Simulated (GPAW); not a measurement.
Two runs for the Se K edge of atom 1 in Li2Se (Fm-3m). Run A: GPAW, LDA, full core hole (charged cell), 18-atom cell with 7.4 Å between holes, 2×2×2 k points, dipole transitions, Gaussian full width 2.33 eV up to 4 eV, rising linearly to 3.5 eV at 25 eV. Run B differs in one choice.

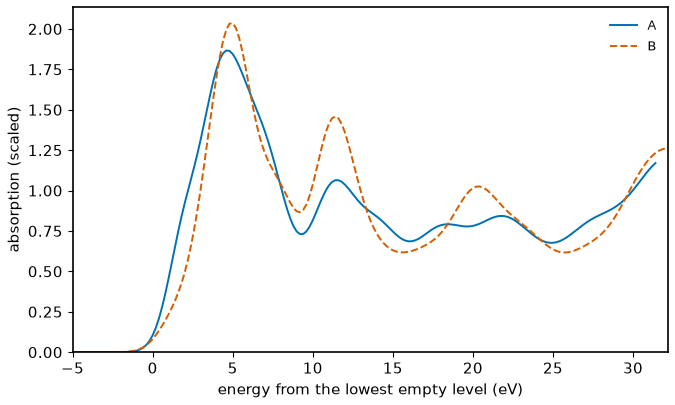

Energy from the lowest empty level; intensity scaled to a mean of 1 over the first 20 eV.

**Question.** What was changed?
a) the volume of the cell
b) the plane-wave cutoff
c) the broadening
d) the size of the supercell

(d): run B changes the supercell atoms from 18 to 6, and the k mesh follows the cell. The scaled spectrum changes by 17 % r.m.s. The highest intensity below 24 eV goes from 4.6 eV (1.87) to 5.0 eV (2.04). Other settings could leave a like mark; this is the one that was changed.

Wall times of the underlying runs (GPAW, LDA, Li2Se, cutoff 500 eV), all on 4 MPI ranks of Arm Neoverse V2, shared host:

| run | atoms | k-mesh | spectrum's k-mesh | empty bands | core hole | wall time |
| --- | --- | --- | --- | --- | --- | --- |
| SCF | 3 | 7×7×7 | – | – | – | 4.2 s |
| core-level spectrum | 18 | 2×2×2 | 2×2×2 | 196 | FCH | 1.7 min |
| core-level spectrum (altered settings) | 6 | 3×3×2 | 3×3×2 | 68 | FCH | 9.2 s |

[Hosts, paths, dates, database ids (printed as entryN), source tags and the programs' standing remarks are cut or masked in the printed files.]

[Lists of maxima count a maximum above −3 eV only where it reaches 4 % of the highest in the window and stands out from its surroundings by 2 % of it (1.5 % where it reaches 55 %); shoulders and weaker maxima are passed over, and of the rest the first, up to two pre-edge ones and the few strongest are named.]
